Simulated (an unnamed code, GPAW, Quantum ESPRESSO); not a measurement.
# Angle-resolved view of bilayer T-TaS2, part 4 of 9

Wanted: the bands by layer, the work function or ionisation potential, and valence spectra of bilayer T-TaS2. The plain 1×1 cell leaves out the charge-density wave that the real sheet forms.

unnamed code, Quantum ESPRESSO 7.5 and GPAW 26.7.0; DFT, PBE, plane-wave PAW, default files, scalar-relativistic (the session's first sound run).

So far, work function, upper face (eV): step 3 (relaxation, PBE) 5.07; step 4 (layer-resolved bands, DOS and potential, PBE) 5.12; step 5 (with spin–orbit coupling, PBE spin-orbit) 5.12.

### Step 6. The same cell in Quantum ESPRESSO

This step: DFT, PBE, plane waves, ultrasoft GBRV pseudopotentials, scalar-relativistic (Quantum ESPRESSO 7.5).

The main run's cell is run in Quantum ESPRESSO, with other potentials, to see which digits hang on the program.

Input file scf.in:

```
&control
  calculation = 'scf'
  prefix = 'pes'
  outdir = './tmp'
  pseudo_dir = './pp'
  tprnfor = .true.
/
&system
  ibrav = 0
  nat = 6
  ntyp = 2
  ecutwfc = 40.0
  ecutrho = 200.0
  occupations = 'smearing'
  nbnd = 33
  smearing = 'fd'
  degauss = 0.00147
/
&electrons
  conv_thr = 3.6e-08
  mixing_beta = 0.3
  electron_maxstep = 120
  mixing_mode = 'local-TF'
/
ATOMIC_SPECIES
S 32.0600 s_pbe_v1.4.uspp.F.UPF
Ta 180.9479 ta_pbe_v1.uspp.F.UPF
CELL_PARAMETERS angstrom
 3.350000000 0.000000000 0.000000000
 -1.675000000 2.901185103 0.000000000
 0.000000000 0.000000000 23.790000000
ATOMIC_POSITIONS crystal
S 0.333333333 0.666666667 0.684941737
Ta 0.000000000 0.000000000 0.620296534
S 0.666666667 0.333333333 0.555870250
S 0.333333333 0.666666667 0.444129750
Ta -0.000000000 -0.000000000 0.379703466
S 0.666666667 0.333333333 0.315058263
K_POINTS automatic
12 12 1 0 0 0
```

The run is started by

```console
$ OMP_NUM_THREADS=1 mpirun -n 4 pw.x -nk 4 -in scf.in > scf.out
```

The program printed:

```text
Program PWSCF v.7.5 starts

     This program is part of the open-source Quantum ESPRESSO suite
     for quantum simulation of materials; please cite
         "P. Giannozzi et al., J. Phys.:Condens. Matter 21 395502 (2009);
         "P. Giannozzi et al., J. Phys.:Condens. Matter 29 465901 (2017);
         "P. Giannozzi et al., J. Chem. Phys. 152 154105 (2020);
          URL
     in publications or presentations arising from this work. More details at

     Parallel version (MPI & OpenMP), running on       4 processor cores
     Number of MPI processes:                 4
     Threads/MPI process:                     1

     MPI processes distributed on     1 nodes
     227510 MiB available memory on the printing compute node when the environment starts

     Current dimensions of program PWSCF are:
     Max number of different atomic species (ntypx) = 10
     Max number of k-points (npk) =  40000
     Max angular momentum in pseudopotentials (lmaxx) =  4
     Message from routine setup:
     using ibrav=0 with symmetry is DISCOURAGED, use correct ibrav instead

     K-points division:     npool     =       4
     Subspace diagonalization in iterative solution of the eigenvalue problem:
     a serial algorithm will be used

     G-vector sticks info
     --------------------
     sticks:   dense  smooth     PW     G-vecs:    dense   smooth      PW
     Sum         559     439    139                74621    53299    8901

     Using Slab Decomposition

     bravais-lattice index     =            0
     lattice parameter (alat)  =       6.3306  a.u.
     unit-cell volume          =    1560.3114 (a.u.)^3
     number of atoms/cell      =            6
     number of atomic types    =            2
     number of electrons       =        50.00
     number of Kohn-Sham states=           33
     kinetic-energy cutoff     =      40.0000  Ry
     charge density cutoff     =     200.0000  Ry
     scf convergence threshold =      3.6E-08
     mixing beta               =       0.3000
     number of iterations used =            8  local-TF  mixing
     Exchange-correlation= SLA  PW   PBE  PBE
                           (   1   4   3   4   0   0   0)

     celldm(1)=   6.330583  celldm(2)=   0.000000  celldm(3)=   0.000000
     celldm(4)=   0.000000  celldm(5)=   0.000000  celldm(6)=   0.000000

     crystal axes: (cart. coord. in units of alat)
               a(1) = (   1.000000   0.000000   0.000000 )
               a(2) = (  -0.500000   0.866025   0.000000 )
               a(3) = (   0.000000   0.000000   7.101493 )

     reciprocal axes: (cart. coord. in units 2 pi/alat)
               b(1) = (  1.000000  0.577350 -0.000000 )
               b(2) = (  0.000000  1.154701  0.000000 )
               b(3) = (  0.000000 -0.000000  0.140815 )

     PseudoPot. # 1 for S  read from file:
     ./pp/s_pbe_v1.4.uspp.F.UPF
     Pseudo is Ultrasoft + core correction, Zval =  6.0
     Generated by new atomic code, or converted to UPF format
     Using radial grid of  907 points,  6 beta functions with:
                l(1) =   0
                l(2) =   0
                l(3) =   1
                l(4) =   1
                l(5) =   2
                l(6) =   2
     Q(r) pseudized with  8 coefficients,  rinner =    1.300   1.300   1.300
                                                       1.300   1.300

     PseudoPot. # 2 for Ta read from file:
     ./pp/ta_pbe_v1.uspp.F.UPF
     Pseudo is Ultrasoft + core correction, Zval = 13.0
     Generated by new atomic code, or converted to UPF format
     Using radial grid of  921 points,  7 beta functions with:
                l(1) =   0
                l(2) =   0
                l(3) =   1
                l(4) =   1
                l(5) =   2
                l(6) =   2
                l(7) =   3
     Q(r) pseudized with  6 coefficients,  rinner =    1.300   1.300   1.300
                                                       1.300   1.300   1.300
                                                       1.300

     atomic species   valence    mass     pseudopotential
     S                 6.00    32.06000     S ( 1.00)
     Ta               13.00   180.94790     Ta( 1.00)

     12 Sym. Ops., with inversion, found

   Cartesian axes

     site n.     atom                  positions (alat units)
         1        S      tau(   1) = (  -0.0000000   0.5773503   4.8641086  )
         2        Ta     tau(   2) = (   0.0000000   0.0000000   4.4050312  )
         3        S      tau(   3) = (   0.5000000   0.2886751   3.9475084  )
         4        S      tau(   4) = (  -0.0000000   0.5773503   3.1539841  )
         5        Ta     tau(   5) = (   0.0000000   0.0000000   2.6964613  )
         6        S      tau(   6) = (   0.5000000   0.2886751   2.2373839  )

     number of k points=    19  Fermi-Dirac smearing, width (Ry)=  0.0015
                       cart. coord. in units 2pi/alat
        k(    1) = (   0.0000000   0.0000000   0.0000000), wk =   0.0138889
        k(    2) = (   0.0000000   0.0962250   0.0000000), wk =   0.0833333
        k(    3) = (   0.0000000   0.1924501   0.0000000), wk =   0.0833333
        k(    4) = (   0.0000000   0.2886751   0.0000000), wk =   0.0833333
        k(    5) = (   0.0000000   0.3849002   0.0000000), wk =   0.0833333
        k(    6) = (   0.0000000   0.4811252   0.0000000), wk =   0.0833333
        k(    7) = (   0.0000000  -0.5773503   0.0000000), wk =   0.0416667
        k(    8) = (   0.0833333   0.1443376   0.0000000), wk =   0.0833333
        k(    9) = (   0.0833333   0.2405626   0.0000000), wk =   0.1666667
        k(   10) = (   0.0833333   0.3367877   0.0000000), wk =   0.1666667
        k(   11) = (   0.0833333   0.4330127   0.0000000), wk =   0.1666667
        k(   12) = (   0.0833333   0.5292377   0.0000000), wk =   0.1666667
        k(   13) = (   0.1666667   0.2886751   0.0000000), wk =   0.0833333
        k(   14) = (   0.1666667   0.3849002   0.0000000), wk =   0.1666667
        k(   15) = (   0.1666667   0.4811252   0.0000000), wk =   0.1666667
        k(   16) = (   0.1666667   0.5773503   0.0000000), wk =   0.0833333
        k(   17) = (   0.2500000   0.4330127   0.0000000), wk =   0.0833333
        k(   18) = (   0.2500000   0.5292377   0.0000000), wk =   0.1666667
        k(   19) = (   0.3333333   0.5773503   0.0000000), wk =   0.0277778

     Dense  grid:    74621 G-vectors     FFT dimensions: (  30,  30, 216)

     Smooth grid:    53299 G-vectors     FFT dimensions: (  25,  25, 192)

[...]
ethr =  1.52E-06,  avg # of iterations =  2.0

     negative rho (up, down):  1.891E-01 0.000E+00

     total energy              =    -380.60249822 Ry
     estimated scf accuracy    <       0.00007357 Ry

     iteration # 10     ecut=    40.00 Ry     beta= 0.30
     Davidson diagonalization with overlap
     ethr =  1.47E-07,  avg # of iterations =  2.4

     negative rho (up, down):  1.887E-01 0.000E+00

     total energy              =    -380.60255635 Ry
     estimated scf accuracy    <       0.00005416 Ry

     iteration # 11     ecut=    40.00 Ry     beta= 0.30
     Davidson diagonalization with overlap
     ethr =  1.08E-07,  avg # of iterations =  2.0

     negative rho (up, down):  1.888E-01 0.000E+00

     total energy              =    -380.60257043 Ry
     estimated scf accuracy    <       0.00000561 Ry

     iteration # 12     ecut=    40.00 Ry     beta= 0.30
     Davidson diagonalization with overlap
     ethr =  1.12E-08,  avg # of iterations =  2.0

     negative rho (up, down):  1.888E-01 0.000E+00

     total energy              =    -380.60256917 Ry
     estimated scf accuracy    <       0.00000836 Ry

     iteration # 13     ecut=    40.00 Ry     beta= 0.30
     Davidson diagonalization with overlap
     ethr =  1.12E-08,  avg # of iterations =  2.0

     negative rho (up, down):  1.888E-01 0.000E+00

     total energy              =    -380.60257014 Ry
     estimated scf accuracy    <       0.00000057 Ry

     iteration # 14     ecut=    40.00 Ry     beta= 0.30
     Davidson diagonalization with overlap
     ethr =  1.15E-09,  avg # of iterations =  2.8

     negative rho (up, down):  1.888E-01 0.000E+00

     total energy              =    -380.60257015 Ry
     estimated scf accuracy    <       0.00000021 Ry

     iteration # 15     ecut=    40.00 Ry     beta= 0.30
     Davidson diagonalization with overlap
     ethr =  4.22E-10,  avg # of iterations =  2.3

     negative rho (up, down):  1.888E-01 0.000E+00

     total energy              =    -380.60257020 Ry
     estimated scf accuracy    <       0.00000011 Ry

     iteration # 16     ecut=    40.00 Ry     beta= 0.30
     Davidson diagonalization with overlap
     ethr =  2.17E-10,  avg # of iterations =  1.6

     negative rho (up, down):  1.888E-01 0.000E+00

     End of self-consistent calculation

          k = 0.0000 0.0000 0.0000 (  6667 PWs)   bands (ev):

   -66.1903 -66.1903 -32.6164 -32.6163 -32.5924 -32.5924 -32.5924 -32.5924
   -12.2460 -11.9838 -10.7982 -10.4267  -4.0594  -3.2062  -1.1571  -1.1571
    -1.1265  -1.1265  -0.5218   0.7846   1.8702   1.8702   1.9953   1.9953
     2.8208   2.8208   2.8438   2.8438   2.9232   3.5492   6.5145   6.5146
     6.8299

          k = 0.0000 0.0962 0.0000 (  6675 PWs)   bands (ev):

   -66.1895 -66.1895 -32.6130 -32.6128 -32.6119 -32.6118 -32.5969 -32.5968
   -12.1431 -11.8799 -10.7754 -10.4194  -3.9382  -3.0955  -1.5958  -1.3806
    -1.1098  -1.0713  -0.0899   0.8781   1.0947   1.2002   1.4661   1.5960
     2.8059   2.9091   3.2489   3.2727   3.2872   3.8356   6.2353   6.4723
     6.4943

          k = 0.0000 0.1925 0.0000 (  6719 PWs)   bands (ev):

   -66.1871 -66.1871 -32.6658 -32.6658 -32.6094 -32.6093 -32.6025 -32.6025
   -11.8513 -11.5863 -10.7101 -10.3986  -3.6067  -2.8088  -2.1506  -1.7687
    -1.0113  -0.9510  -0.3007  -0.1041   0.3194   0.9337   1.0363   1.0744
     2.5309   2.6717   3.7313   3.8427   3.8839   4.2772   6.0462   6.2111
     6.4595

          k = 0.0000 0.2887 0.0000 (  6701 PWs)   bands (ev):

   -66.1840 -66.1840 -32.7374 -32.7373 -32.6263 -32.6262 -32.5885 -32.5884
   -11.4265 -11.1647 -10.6038 -10.3596  -3.2454  -2.5663  -2.4713  -1.9758
    -1.5335  -1.2709  -0.9804  -0.8899   0.2685   0.6175   0.7741   0.8204
     2.1083   2.2818   4.1538   4.2979   4.3862   4.6481   6.2085   6.5945
     6.7267

          k = 0.0000 0.3849 0.0000 (  6673 PWs)   bands (ev):

[...]
7.2163

          k = 0.0000 0.4811 0.0000 (  6663 PWs)   bands (ev):

[...]
7.4097

          k = 0.0000-0.5774 0.0000 (  6654 PWs)   bands (ev):

[...]
7.4797

          k = 0.0833 0.1443 0.0000 (  6711 PWs)   bands (ev):

[...]
6.4812

          k = 0.0833 0.2406 0.0000 (  6706 PWs)   bands (ev):

[...]
6.5186

          k = 0.0833 0.3368 0.0000 (  6681 PWs)   bands (ev):

[...]
6.8787

          k = 0.0833 0.4330 0.0000 (  6664 PWs)   bands (ev):

[...]
7.4559

          k = 0.0833 0.5292 0.0000 (  6651 PWs)   bands (ev):

[...]
7.2297

          k = 0.1667 0.2887 0.0000 (  6691 PWs)   bands (ev):

[...]
6.8527

          k = 0.1667 0.3849 0.0000 (  6668 PWs)   bands (ev):

[...]
7.5051

          k = 0.1667 0.4811 0.0000 (  6634 PWs)   bands (ev):

[...]
7.5849

          k = 0.1667 0.5774 0.0000 (  6632 PWs)   bands (ev):

[...]
7.3139

          k = 0.2500 0.4330 0.0000 (  6634 PWs)   bands (ev):

[...]
7.9556

          k = 0.2500 0.5292 0.0000 (  6633 PWs)   bands (ev):

   -66.1765 -66.1765 -32.8263 -32.8262 -32.7443 -32.7442 -32.5556 -32.5554
   -10.3415 -10.2483 -10.0683 -10.0373  -3.3214  -3.2677  -2.6777  -2.5549
    -2.0225  -1.8940  -1.2558  -1.1698  -1.0669  -0.9229  -0.4599  -0.4037
     3.3349   3.6551   4.1836   4.5022   5.0045   5.1169   6.4244   6.7483
     7.4463

          k = 0.3333 0.5774 0.0000 (  6594 PWs)   bands (ev):

   -66.1760 -66.1760 -32.7912 -32.7912 -32.7908 -32.7908 -32.5537 -32.5534
   -10.1906 -10.1906 -10.0688 -10.0688  -2.9432  -2.7826  -2.7826  -2.6594
    -2.5516  -2.5516  -1.0156  -1.0156  -1.0085  -0.8562  -0.8562  -0.5739
     4.1145   4.1145   4.1169   4.1554   4.5495   4.5495   6.8884   6.8885
     7.5047

     the Fermi energy is     2.6773 ev

!    total energy              =    -380.60257021 Ry
     estimated scf accuracy    <       0.00000001 Ry
     smearing contrib. (-TS)   =      -0.00033826 Ry
     internal energy E=F+TS    =    -380.60223195 Ry

     The total energy is F=E-TS. E is the sum of the following terms:
     one-electron contribution =   -2140.81072864 Ry
     hartree contribution      =    1075.21000347 Ry
     xc contribution           =    -118.36354802 Ry
     ewald contribution        =     803.36204123 Ry

     convergence has been achieved in  16 iterations

     negative rho (up, down):  1.888E-01 0.000E+00

     Forces acting on atoms (cartesian axes, Ry/au):

     atom    1 type  1   force =     0.00000000    0.00000000    0.00679396
     atom    2 type  2   force =     0.00000000   -0.00000000    0.00183532
     atom    3 type  1   force =    -0.00000000   -0.00000000    0.00229527
     atom    4 type  1   force =     0.00000000   -0.00000000   -0.00229527
     atom    5 type  2   force =     0.00000000    0.00000000   -0.00183532
     atom    6 type  1   force =    -0.00000000    0.00000000   -0.00679396

     Total force =     0.010468     Total SCF correction =     0.000329

     XML data file, charge density, pseudopotentials, collected wavefunctions

     Called by init_run:

     Called by electrons:

     Called by c_bands:

     Called by *egterg:

     Called by h_psi:

     General routines

     Parallel routines

=------------------------------------------------------------------------------=
   JOB DONE.
=------------------------------------------------------------------------------=
```

This step gave:

```yaml
free_energy: -5178.3618 eV
fermi_energy: 2.677 eV
```

### Step 7. Quantum ESPRESSO: planar potential

pp.x writes the bare plus Hartree potential and average.x takes its planar mean, whose flat part in the vacuum is the vacuum level.

Input file pp.in:

```
&inputpp
  prefix = 'pes'
  outdir = './tmp'
  filplot = 'v.dat'
  plot_num = 11
/
```

Input file average.in:

```
1
v.dat
1.0
400
3
3.779
```

The run is started by

```console
$ OMP_NUM_THREADS=1 pp.x -in pp.in > pp.out
$ OMP_NUM_THREADS=1 average.x < average.in > average.out
```

The program printed:

```text
[banner, memory and clock lines left out]
Program POST-PROC v.7.5 starts

          URL

     ./tmp/pes.save/

     IMPORTANT: XC functional enforced from input :
     Exchange-correlation= PBE
                           (   1   4   3   4   0   0   0)
     Any further DFT definition will be discarded
     Please, verify this is what you really want

     G-vector sticks info

     negative rho (up, down):  1.888E-01 0.000E+00

     Calling punch_plot, plot_num =  11
     Writing data to file  v.dat
     Message from routine chdens:
     namelist plot not found or invalid, exiting
```

Numbers from this step:

* work function, upper face: 5.115 eV
* work function, lower face: 5.115 eV

The planar mean, electrostatic potential oscillates, so the rows of the table below give means over windows of 2 Å about each position, cut where the curve ends. Its maxima inside the range that stand out by 2 % of the span (Å: eV): 8.3: -6.38, 9.8: -6.49, 11.9: 3.70, 14.0: -6.49, 15.5: -6.38. Its minima: 7.6: -12.3, 9.1: -7.36, 10.5: -12.4, 13.3: -12.4, 14.7: -7.36, 16.2: -12.3.

From the Fermi level. Table of planar mean, electrostatic potential by z; means over each step:

```
z (Å)  planar mean, electrostatic potential (eV)
    0                                       5.11
    2                                       5.11
    4                                       5.11
    6                                       3.63
    8                                      -8.40
   10                                      -8.57
   12                                      0.105
   14                                      -8.51
   16                                      -7.81
   18                                       4.34
   20                                       5.11
   22                                       5.11
```

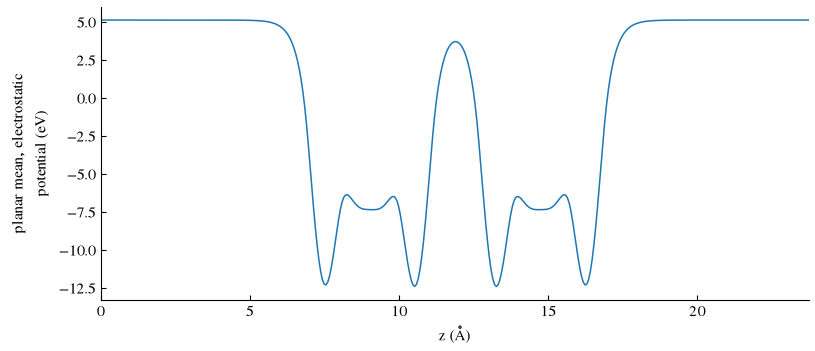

Planar mean, electrostatic potential against z.

[end of part 4 of 9]

[Logs are printed without paths, hosts, clocks, repeated set-up lines and the standing remarks that a program may print on its own settings, such as how far it seeks lower states.]

[Hosts, paths, dates, database ids (printed as entryN), source tags and the programs' standing remarks are cut or masked in the printed files.]

[Maps of the electrostatic potential energy from the unnamed code leave out the sawtooth potential of an applied field or a dipole correction, so their vacuum need not be flat; work functions include it.]
